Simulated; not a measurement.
# Neighbours in Nb₃In, shell by shell

Nb₃In in the cubic space group Pm3̄n, with a = 5.309 Å. Cell and atoms were relaxed with r²SCAN.

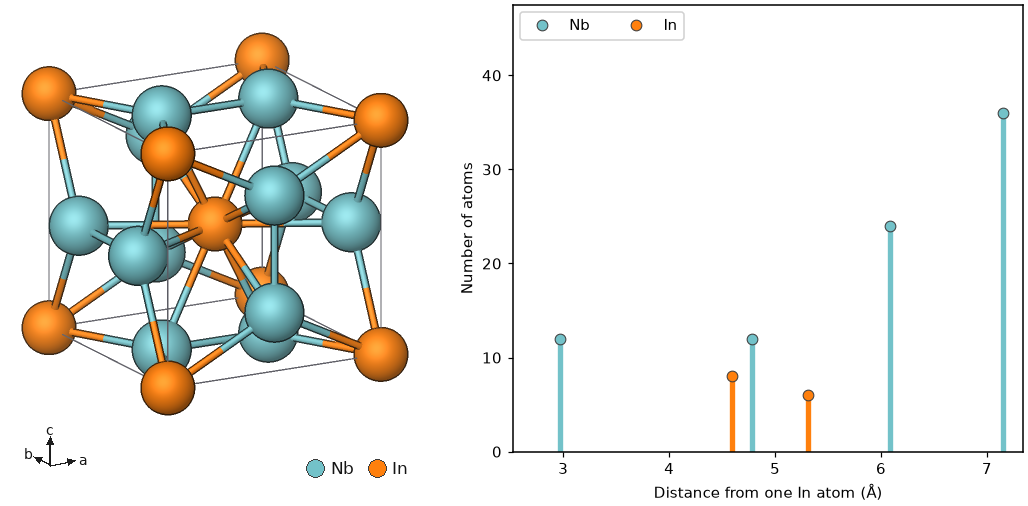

Counting outward from one In, the atoms come in shells: 12 Nb at 2.97 Å, 8 In at 4.60 Å, 12 Nb at 4.79 Å and 6 In at 5.31 Å. A pair distribution function has its peaks at these distances, each broadened by the atoms' motion. The nearest other In atoms lie 4.60 Å away, 1.55 times as far as the first shell.

```
distance (Å)  element  atoms
       2.968       Nb     12
       4.598       In      8
       4.786       Nb     12
       5.309       In      6
       6.083       Nb     24
       7.148       Nb     36
```

The run says nothing on whether this crystal structure is the stable one.

Run time: 79 s on 1 thread of Arm Neoverse V2, shared host (cell relaxation, r2SCAN, Nb3In, 8 atoms, k-mesh 7×7×7, cutoff 500 eV).
